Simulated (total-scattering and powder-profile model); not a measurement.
# Small-angle scattering by a nanoparticle of GeSe

A sphere 2 nm across, with 192 atoms, was cut from crystalline GeSe, and its scattering of X-rays was summed over all pairs of atoms. It lies in vacuum.

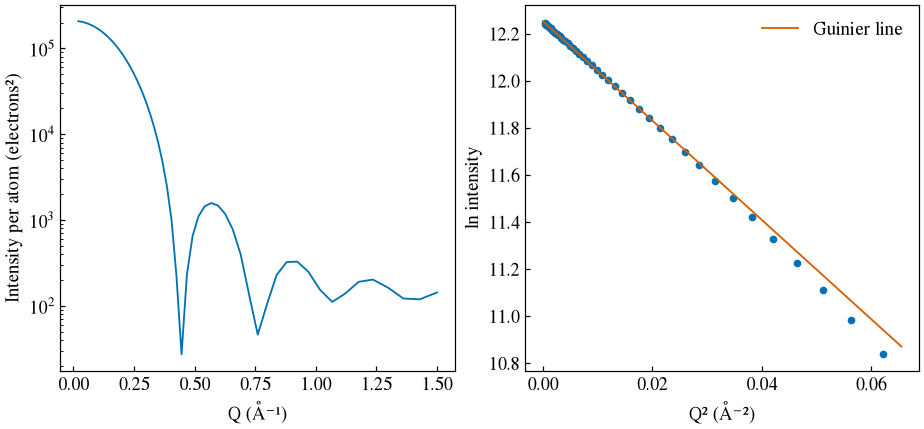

At small Q the intensity follows exp(−Q²R_g²/3). The slope of ln I against Q² is −21.1 Å², so R_g = √(3 × 21.1) = 8.0 Å; the atoms' positions give 7.8 Å. For a smooth sphere R_g = √(3/5) R, 7.7 Å for the radius of 10 Å. The first minimum, at 0.45 Å⁻¹, tells the size too: a sphere has it where QR = 4.49, so R = 10.1 Å.

Values given without a source come from calculations.

Measured cost of a run of the study that this comes from (pymatgen, X-ray powder pattern, GeSe): 1.3 s on 1 thread of Arm Neoverse V2, shared host.
